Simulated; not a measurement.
# Single-point calculation, with input and output: ZrTi

System: ZrTi (2 atoms in the cell).
Method: DFT LDA, scalar-relativistic, plane waves, PAW, no spin polarisation.

The structure derives from a Materials Project entry. Figures and captions count atoms from 1; the log counts them from 0 in places.

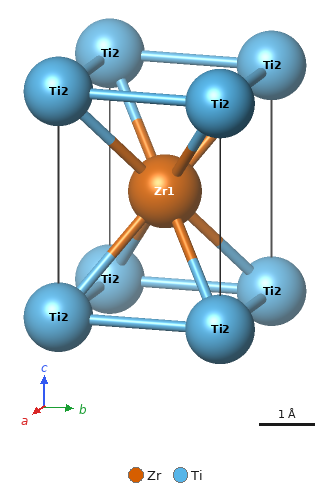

The input geometry (ball-and-stick view of the cell of the calculation, seen slightly off an axis; atoms are numbered from 1 in the order of the input). Near neighbours in the crystal (not all of them lie inside the picture): Zr has 8 Ti at 3.06 Å and 4 Zr at 3.10 Å; Ti has 4 Ti at 3.10 Å and 8 Zr at 3.06 Å.

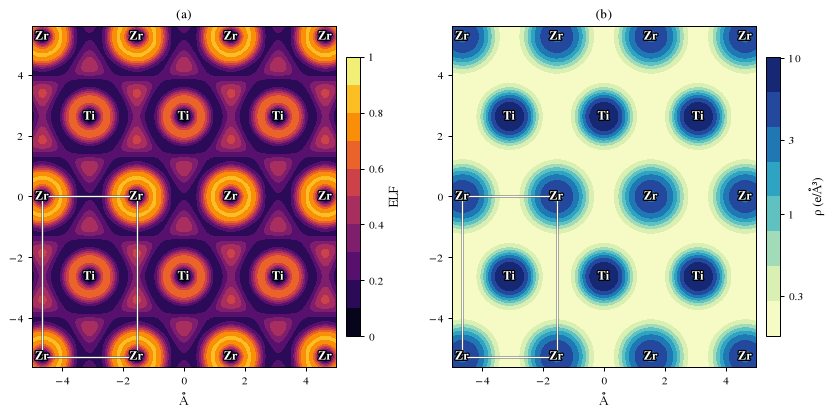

(a) ELF; (b) valence electron density on the (101) plane of the conventional cell. Atoms in the plane: Zr and Ti. Zr–Ti (3.06 Å): ρ at the midpoint is about 0.18 e/Å³; the ELF is about 0.20 at the midpoint; no localised pair between them. Zr–Zr (3.10 Å): ρ at the midpoint is about 0.19 e/Å³; the ELF is about 0.20 at the midpoint (no localised pair between them). Ti–Ti (3.10 Å): the density is about 0.17 e/Å³ at the midpoint; the ELF is about 0.35 at the midpoint (no shared electron pair). Away from the nuclei the density in this plane falls to 0.17 e/Å³ at its lowest. The strong features right at Zr and Ti lie inside the PAW spheres (semicore, d or f shells) and say nothing about bonding. Core electrons are frozen (PAW), so the fields are smoothed inside the atomic spheres.

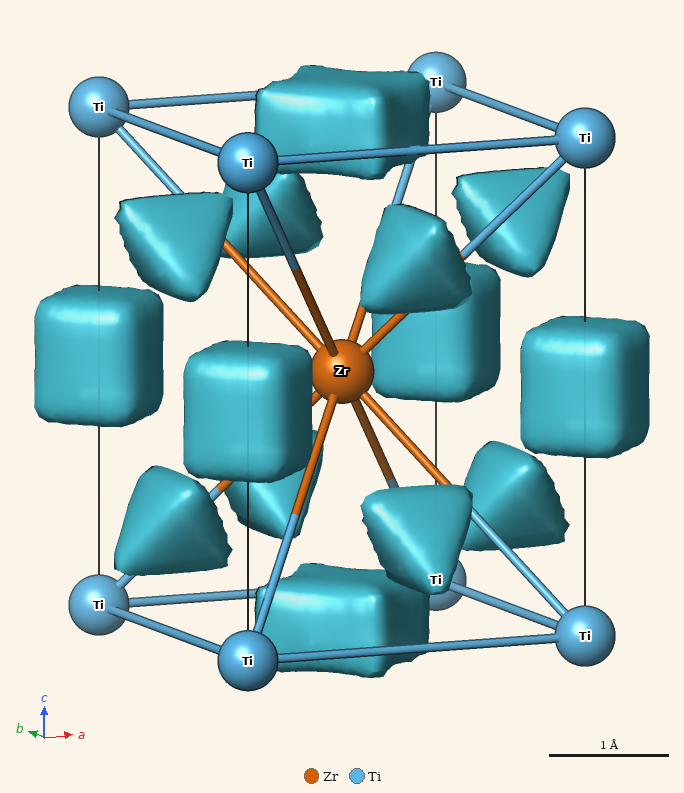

Isosurface of the ELF at 0.5 (cyan), seen slightly off an axis. Only the valence region is drawn (cores and ρ < 0.01 e/Å³ removed). Sticks mark near contacts. The outline is the cell set on symmetry axes. Profiles from the grid: Zr–Ti (3.06 Å): the ELF is about 0.20 at the midpoint (no shared electron pair). Zr–Zr (3.10 Å): the ELF is about 0.20 at the midpoint (no localised pair between them).

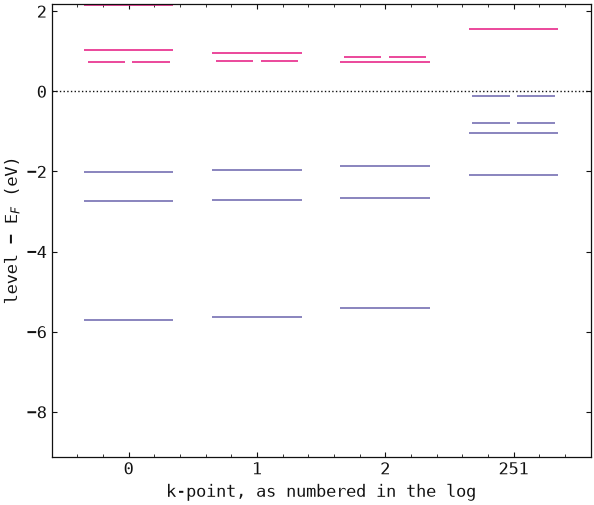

Kohn–Sham levels near the Fermi level (dotted) at the few k-points that the log prints; levels within 0.02 eV of each other stand side by side. The system is metallic on the full mesh.

The input that produced these results follows, with the program's output.

Input
```yaml
crystal:
  lattice:
    - [3.1031, 0.0, 0.0]
    - [0.0, 3.1031, 0.0]
    - [0.0, 0.0, 4.2518]
  atoms:
    - { symbol: Zr, position: [0.5, 0.5, 0.5] }
    - { symbol: Ti, position: [0.0, 0.0, 0.0] }
basis:
  ecutwfc: 520.0
kpoints:
  mp_grid: { grid: [14, 14, 12] }
hamiltonian:
  xc: lda
  pseudopotentials: { kind: paw }
scf:
  occupations: { method: gaussian, width: 0.15 }
output:
  forces: true
  stress: true
  eigenvalues: true
  write_density: true
  write_potential: true
  elf: true
  volumetric_format: npy
```

Run as:
```bash
dft run input.yaml --threads 1 --pin off --max-ram 2048MiB --backend cpu --events-out ev --progress --plain --runs-dir out
```

Log
```
Engine: dft, aarch64-unknown-linux-gnu
Pseudopotentials: kind: paw
Pseudopotential: Zr, paw, valence charge 12, recommended cutoff 420 eV (normal), Zr.paw
Pseudopotential: Ti, paw, valence charge 12, recommended cutoff 420 eV (normal), Ti.paw
Functional definition: SPW92
  exchange = slater_x
  correlation = pw_c
Crystal: 2 atoms, lattice volume = 40.942 Å³
Basis set: ecut = 520 eV, 1067 PW (Γ)
Bands: 16, of which v1, the nominal top of the filled ones, is band 12 counted from 1 (11 counted from 0)
Symmetry: 16 space group operations
Space group: P4/mmm (ITA 123), of the structure as read, at distance tolerance 3.4e-5 Å
k-points: 252 of 2352
Non-local potential: Zr, projectors of the file, l = 0: 3, l = 1: 2, l = 2: 2, l = 3: 2
Non-local potential: Ti, projectors of the file, l = 0: 3, l = 1: 2, l = 2: 3, l = 3: 1
PAW form: soft (Blöchl's): semilocal exchange-correlation on the pseudo side does not see the compensation charge
PAW frozen core: Zr, regenerated for the run's functional, and the local potential with it (the file was generated under x = pbe(κ = 0.804, μ = 0.2195149727645171), c = pbe(β = 0.06672455060314922))
PAW frozen core: Ti, regenerated for the run's functional, and the local potential with it (the file was generated under x = pbe(κ = 0.804, μ = 0.2195149727645171), c = pbe(β = 0.06672455060314922))
PAW one-centre angular grid: Zr, 590 points (default); XC on 64 Gauss nodes
PAW one-centre angular grid: Ti, 590 points (default); XC on 64 Gauss nodes
Initial density: superposition of atomic densities (neutral atoms: chi_scale 0, normalization atom), corrected by the library's trained network
Initial wavefunctions: pseudopotential atomic-orbital guess
Functional: x = slater, c = lda
SCF iter   1: F=—  HF=-6527.536219 eV  |F-HF|=—  |Δ(HF+E_count)|=         —  Δρ=5.72e-3  dr2=1.21e-2  ethr=1.77e-3  ⟨swp⟩=4.5  Hψ=16607  notcnv=0
preconditioner: auto → none  [metal: Δε(μ)=0.003 eV  Ē_g=2.802 eV  σ=0.150 eV  W_gap=0.01  n_scr=6 (ndim 8)  ℏωp=16.4 eV  f_vac=0.000  D(μ)=3.64/eV (n_scr^D=36)  sad-step TF]
SCF iter   2: F=—  HF=-6527.535901 eV  |F-HF|=—  |Δ(HF+E_count)|=   3.18e-4  Δρ=3.84e-3  dr2=9.85e-3  ethr=5.05e-5  ⟨swp⟩=1.0  Hψ=6049  notcnv=0
SCF iter   3: F=—  HF=-6527.535233 eV  |F-HF|=—  |Δ(HF+E_count)|=   6.68e-4  Δρ=7.46e-4  dr2=3.32e-4  ethr=4.11e-5  ⟨swp⟩=1.8  Hψ=4445  notcnv=0
SCF iter   4: F=—  HF=-6527.535178 eV  |F-HF|=—  |Δ(HF+E_count)|=   5.60e-5  Δρ=3.48e-4  dr2=1.23e-4  ethr=1.38e-6  ⟨swp⟩=2.1  Hψ=5459  notcnv=0
SCF iter   5: F=—  HF=-6527.535159 eV  |F-HF|=—  |Δ(HF+E_count)|=   1.83e-5  Δρ=1.33e-4  dr2=1.78e-5  ethr=5.14e-7  ⟨swp⟩=1.0  Hψ=4055  notcnv=0
SCF iter   6: F=—  HF=-6527.535158 eV  |F-HF|=—  |Δ(HF+E_count)|=   1.57e-6  Δρ=3.46e-5  dr2=1.31e-6  ethr=7.40e-8  ⟨swp⟩=1.0  Hψ=4053  notcnv=0
SCF iter   7: F=-6527.535157 eV  HF=-6527.535158 eV  |F-HF|=2.45e-8  |Δ(HF+E_count)|=   1.52e-7  Δρ=5.61e-6  dr2=2.81e-8  ethr=4.17e-10  ⟨swp⟩=6.2  Hψ=22915  notcnv=0
the search or the solves at the SCF's close seem to have found levels that the self-consistency loop had missed (the run counts 3). By its estimate they hold under 1e-12 electrons; where the run keeps them, the occupations were computed again with them
SCF 1 converged in 7 iterations: F = -6527.535157 eV  dr2 = 2.81e-8
  greatest PAW one-centre occupation: 0.999 electrons in one spin orbital (limit 2), on the Ti atom at site 1 (counted from 0), in its partial waves of l = 0
SCF converged after 7 iterations
Free energy (F): -6527.535157 eV
Harris-Foulkes:  -6527.535158 eV  (|F-HF|=2.45e-8)
Internal energy: -6527.494496 eV  (E = F + TS)
E sigma→0 (E₀):  -6527.514827 eV
Entropy (-TS):   -0.040661 eV (-20.331 meV/atom)
Fermi energy:    13.209844 eV
--- Per-component energies (eV) ---
  E_band       = -259.483640
  E_kinetic    = 604.614280
  E_local      = -1477.586289  (includes V_loc(G=0)·N_el)
  E_nonlocal   = 97.243820
  E_hartree    = 541.335242
  E_xc         = -256.276384
  E_vxc        = -311.132152  (∫ρ·V_xc dr)
  E_paw        = -3848.229756  (= ΣΔE_a)
  E_vpaw       = -255.290768  (= ΣTr[D̂ρ^β])
  E_aug_tail   = 0.000056  (compensation charges beyond the density's cutoff)
  E_ewald      = -2189.291817
  E_core_change = 0.696351  (= ΣΔE_core)
  E_smearing   = -0.040661  (= −TS)
  E_closure    = -0.000000  (closes the sum)
  Σ components = -6527.535157   (vs F -6527.535157, Δ=0.00e0)
--- Forces (eV/Å), atoms counted from 1 ---
  atom   1  Zr     0.00000000     0.00000000     0.00000000
  atom   2  Ti    -0.00000000    -0.00000000     0.00000000
  max |Σ_I F_I| component: 6.21e-30 eV/Å
--- Stress (GPa, compression-positive) ---
       -7.889409       0.000000       0.000000
        0.000000      -7.889409       0.000000
        0.000000       0.000000      -8.242350
  P = ⅓ Tr σ = -8.0071 GPa (-80.071 kbar)
--- Band table (eV; the first three rows and the last of 252) ---
  k-point 0: bands = ["-43.0447", "-35.0721", "-19.6353", "-19.4978", "-19.4978", "-13.1566", "-12.8247", "-12.8247", "7.4917", "10.4643", "11.1969", "13.9342", "13.9342", "14.2324", "15.3692", "16.0115"]
  k-point 1: bands = ["-43.0446", "-35.0721", "-19.6346", "-19.4977", "-19.4977", "-13.1609", "-12.8250", "-12.8250", "7.5703", "10.4897", "11.2346", "13.9678", "13.9678", "14.1596", "15.3796", "15.8592"]
  k-point 2: bands = ["-43.0445", "-35.0723", "-19.6326", "-19.4973", "-19.4973", "-13.1728", "-12.8258", "-12.8258", "7.8012", "10.5502", "11.3465", "13.9542", "14.0673", "14.0673", "15.4089", "15.4375"]
  k-point 251: bands = ["-43.0051", "-34.9324", "-19.6710", "-19.6710", "-19.5857", "-13.4403", "-13.4403", "-13.0501", "11.1096", "12.1673", "12.4154", "12.4154", "13.0910", "13.0910", "14.7613", "16.2876"]
```

Summary

| quantity | value |
| --- | --- |
| outcome | converged |
| space group (tolerance 0.01 Å) | P4/mmm (123) |
| electrons treated | 24 |
| free energy | −6527.5352 eV |
| Fermi energy | 13.210 eV |
| gap on the k-point mesh | none (metallic) |
| pressure | −8.01 GPa |
| largest force (length of the vector) | under 0.001 eV/Å |
| hardware | 1 thread of Arm Neoverse N1, 98 GiB of memory available, shared host |
| wall time | 25 s |
| peak memory | 0.45 GiB |

Remarks

The cell is under a tension of 8.0 GPa at this level, so it is not at its equilibrium volume.
